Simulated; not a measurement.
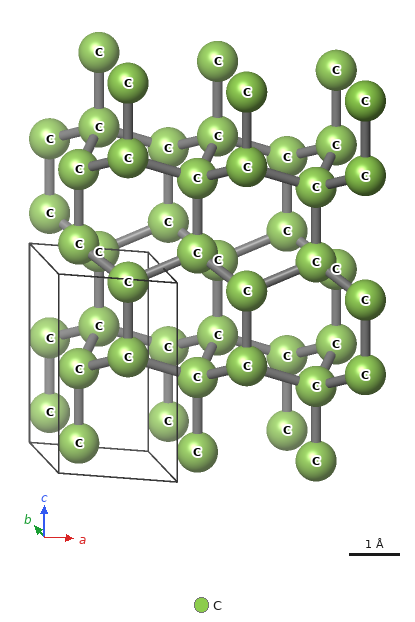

**Figure 1.** The input geometry (ball-and-stick view of the cell of the calculation, repeated 3 × 2 × 2, seen slightly off an axis).

# Single-point calculation of C

- system: C (P6₃/mmc, 4 atoms in the cell)
- method: DFT r2SCAN, scalar-relativistic, plane waves, PAW, no spin polarisation

The structure derives from an entry of the Crystallography Open Database.

### What the program printed
```
Engine: dft, x86_64-unknown-linux-gnu
Pseudopotentials: kind: paw
Pseudopotential: C, paw, valence charge 4, recommended cutoff 500 eV (meta_gga), C.paw
Functional definition: r2SCAN
  parameter k0 = 0.174
  parameter k1 = 0.065
  parameter a1 = 4.9479
  exchange = r2scan_x(k0 = k0, k1 = k1, a1 = a1)
  correlation = r2scan_c
Crystal: 4 atoms, lattice volume = 22.837 Å³
Basis set: ecut = 500 eV, 573 PW (Γ), exchange–correlation on 80×80×128 points (64 copies of the dense FFT grid, shifted against one another)
Bands: 12, of which v1, the nominal top of the filled ones, is band 8 counted from 1 (7 counted from 0)
Symmetry: 24 space group operations
Space group: P63/mmc (ITA 194), of the structure as read, at distance tolerance 2.8e-5 Å
k-points: 76 of 864
Non-local potential: C, projectors of the file, l = 0: 2, l = 1: 2, l = 2: 1
PAW form: soft (Blöchl's): semilocal exchange-correlation on the pseudo side does not see the compensation charge
PAW frozen core: C, regenerated for the run's functional (the file was generated under x = pbe(κ = 0.804, μ = 0.2195149727645171), c = pbe(β = 0.06672455060314922))
PAW one-centre angular grid: C, 302 points (default); XC on 239 of its mesh's 2573 points in the sphere
Initial density: read from a saved state, or passed on in memory by an earlier SCF of this step, an earlier step, the calling program or the single point that the run made first
Stability of the state it starts from, as read at its close in the unpolarized treatment: not read negative (Ritz values of 1 − χ₀K, real part plus size of imaginary part, from 0.92 to 1.4, by its mixing steps under the symmetry group of the SCF that read it)
Initial wavefunctions: pseudopotential atomic-orbital guess
Functional: x = r2scan, c = r2scan; τ floored in thin density (d = 2e-4 eV/Å³)
iter 1 solved again at ethr=1.69e-8 eV; its pass at ethr=3.10e-3 eV (dr2=2.71e-6 eV) is discarded
SCF iter   1: F=—  HF=-1006.109908 eV  |F-HF|=—  |Δ(HF+E_count)|=         —  Δρ=1.65e-6  dr2=1.88e-10  dr2_τ=2.39e-11  ethr=1.69e-8  ⟨swp⟩=3.9  Hψ=8389  notcnv=0
preconditioner: auto → none  [insulator: Δε(μ)=3.626 eV  Ē_g=17.812 eV  σ=0.020 eV  W_gap=1.00  n_scr=2 (ndim 8)  ℏωp=31.1 eV  f_vac=0.000  D(μ)=0.00/eV (n_scr^D=0)  ε∞_Penn≈4.0]
SCF iter   2: F=-1006.109908 eV  HF=-1006.109908 eV  |F-HF|=3.31e-11  |Δ(HF+E_count)|=   2.33e-9  Δρ=9.94e-7  dr2=7.23e-11  dr2_τ=8.34e-12  ethr=1.17e-12  ⟨swp⟩=5.3  Hψ=3510  notcnv=0
SCF 1 converged in 2 iterations: F = -1006.109908 eV  dr2 = 7.23e-11
  greatest PAW one-centre occupation: 0.658 electrons in one spin orbital (limit 2), on the C atom at site 3 (counted from 0), in its partial waves of l = 0
NSCF: frozen V_eff on 30 k-points
SCF converged after 2 iterations
Free energy (F): -1006.109908 eV
Harris-Foulkes:  -1006.109908 eV  (|F-HF|=3.31e-11)
Internal energy: -1006.109908 eV  (E = F + TS)
E sigma→0 (E₀):  -1006.109908 eV
Fermi energy:    15.281971 eV
--- Per-component energies (eV) ---
  E_band       = 59.346864
  E_kinetic    = 367.457361
  E_local      = -245.058721  (includes V_loc(G=0)·N_el)
  E_nonlocal   = 104.955215
  E_hartree    = 54.408657
  E_xc         = -191.517515
  E_vxc        = -264.637394  (∫ρ·V_xc dr)
  E_paw        = -402.783994  (= ΣΔE_a)
  E_vpaw       = -26.154668  (= ΣTr[D̂ρ^β])
  E_aug_tail   = 0.000017  (compensation charges beyond the density's cutoff)
  E_vtau       = 13.967781  (kinetic-family band-sum trace: ∫τ·v_τ [+ j·A + Jᵃ·Aᵃ] dr)
  E_ewald      = -693.471831
  E_core_change = -0.099095  (= ΣΔE_core)
  E_smearing   = -0.000000  (= −TS)
  E_closure    = 0.000000  (closes the sum)
  Σ components = -1006.109908   (vs F -1006.109908, Δ=0.00e0)
--- Band table (eV; the first three rows and the last of 76) ---
  k-point 0: bands = ["-9.4344", "-3.7366", "-0.7982", "10.2213", "10.2213", "12.9762", "13.4689", "13.4689", "18.6854", "18.6854", "19.0816", "21.7966"]
  k-point 1: bands = ["-9.2393", "-4.8216", "0.6215", "10.3758", "10.3758", "11.6898", "13.1277", "13.1277", "19.0600", "19.0600", "19.8014", "21.7828"]
  k-point 2: bands = ["-8.6566", "-6.3846", "3.1704", "9.0262", "10.8251", "10.8251", "12.3569", "12.3569", "19.9619", "19.9619", "20.8487", "21.7087"]
  k-point 75: bands = ["-1.0211", "-1.0211", "0.2968", "0.2968", "3.5968", "3.5968", "8.9491", "8.9491", "21.1827", "21.1827", "23.0613", "23.0613"]
```

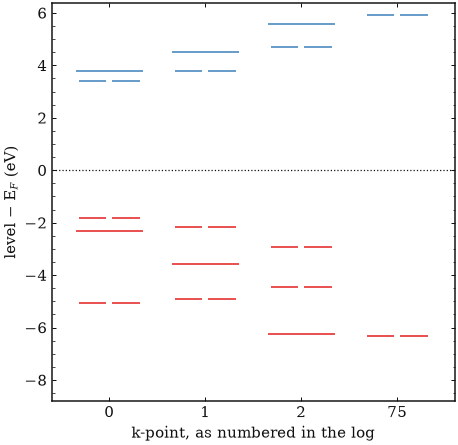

**Figure 2.** Kohn–Sham levels near the Fermi level (dotted) at the few k-points that the log prints; levels within 0.02 eV of each other stand side by side. Among these points the highest filled and lowest empty levels are 5.22 eV apart; the gap on the full mesh, 3.63 eV, has an edge at a point that isn't printed.

This output came from the following input.

### Input file
```yaml
crystal:
  lattice:
    - [2.5115635491, 0.0, 0.0]
    - [-1.2557817746, 2.1750778368, 0.0]
    - [0.0, 0.0, 4.1803567916]
  atoms:
    - { symbol: C, position: [0.3333333333, 0.6666666667, 0.0627318024] }
    - { symbol: C, position: [0.6666666667, 0.3333333333, 0.5627318024] }
    - { symbol: C, position: [0.3333333333, 0.6666666667, 0.4372681976] }
    - { symbol: C, position: [0.6666666667, 0.3333333333, 0.9372681976] }
basis:
  ecutwfc: 500
kpoints:
  mp_grid: { grid: [12, 12, 6] }
hamiltonian:
  xc: r2scan
scf:
  occupations: { method: gaussian, width: 0.02 }
output:
  forces: false
  stress: false
  eigenvalues: true
  eigenstates:
    kpoints:
      - [0.0, 0.0, 0.0]
      - [0.007994555, -0.003997278, 0.0]
      - [-0.007994555, 0.003997278, 0.0]
      - [0.0, 0.006923488, 0.0]
      - [0.0, -0.006923488, 0.0]
      - [0.0, 0.0, 0.013306489]
      - [0.0, 0.0, -0.013306489]
      - [0.005653004, 0.002069143, 0.0]
      - [-0.005653004, -0.002069143, 0.0]
      - [0.005653004, -0.002826502, 0.009409109]
      - [-0.005653004, 0.002826502, -0.009409109]
      - [0.0, 0.004895645, 0.009409109]
      - [0.0, -0.004895645, -0.009409109]
      - [0.004615659, 0.001689448, 0.007682505]
      - [-0.004615659, -0.001689448, -0.007682505]
      - [0.333333, 0.333333, 0.0]
      - [0.341327555, 0.329335722, 0.0]
      - [0.325338445, 0.337330278, 0.0]
      - [0.333333, 0.340256488, 0.0]
      - [0.333333, 0.326409512, 0.0]
      - [0.333333, 0.333333, 0.013306489]
      - [0.333333, 0.333333, -0.013306489]
      - [0.338986004, 0.335402143, 0.0]
      - [0.327679996, 0.331263857, 0.0]
      - [0.338986004, 0.330506498, 0.009409109]
      - [0.327679996, 0.336159502, -0.009409109]
      - [0.333333, 0.338228645, 0.009409109]
      - [0.333333, 0.328437355, -0.009409109]
      - [0.337948659, 0.335022448, 0.007682505]
      - [0.328717341, 0.331643552, -0.007682505]
    e_range: [-5.126226, 5.126226]
checkpoint:
  read: start.run
  write: ck
  compress: false
  write_wavefunctions: false
  write_every: 100000
```

Launched with:
```bash
dft run input.yaml --threads 1 --pin off --max-ram 2560MiB --backend cpu --events-out ev --progress --plain --runs-dir out
```

### Results in brief

| quantity | value |
| --- | --- |
| outcome | converged |
| space group (tolerance 0.01 Å) | P6₃/mmc (194) |
| electrons treated | 16 |
| free energy | −1006.1099 eV |
| Fermi energy | 15.282 eV |
| gap on the k-point mesh | 3.63 eV |
| hardware | 1 thread of AMD EPYC (Zen 4), 10 GiB of memory available, shared host |
| wall time | 1.4 s |
| peak memory | 0.38 GiB |
